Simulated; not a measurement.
# Atoms in SiSe₂

SiSe₂, monoclinic, space group P2₁/c (No. 14), with a = 6.271 Å, b = 17.342 Å, c = 6.126 Å and β = 99.3°. Cell and atoms were relaxed with PBEsol.

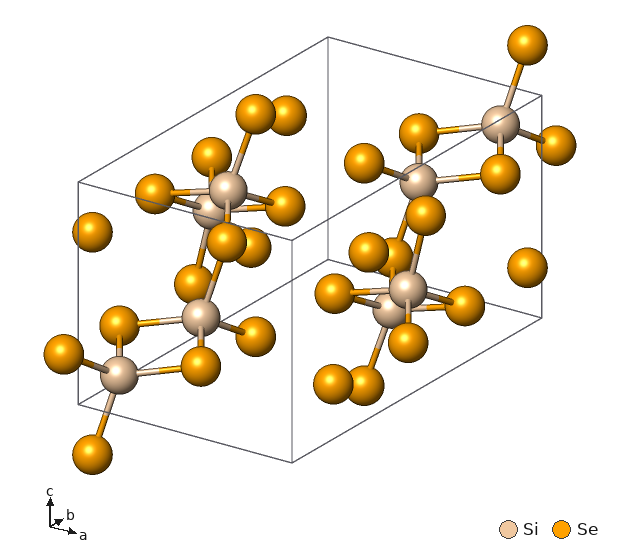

Thin lines mark the conventional cell. Atoms beyond the cell are drawn where they complete the neighbours of those inside.

**By how many Se atoms is Si surrounded, and in which shape?** Four Se, at the corners of a distorted tetrahedron, 2.28–2.30 Å away.

**And seen from Se: to which atoms is it bound?** To two Si.

**Which formula do these two numbers give?** Each Si has 4 bonds to Se and each Se has 2 to Si, so there are 4/2 = 2 Se for each Si: SiSe₂.

The run says nothing on whether this crystal structure is the stable one.

The run (cell relaxation, PBEsol, SiSe2, 24 atoms, k-mesh 4×2×5, cutoff 420 eV) took 8.4 min on 4 threads of Arm Neoverse V2, shared host.
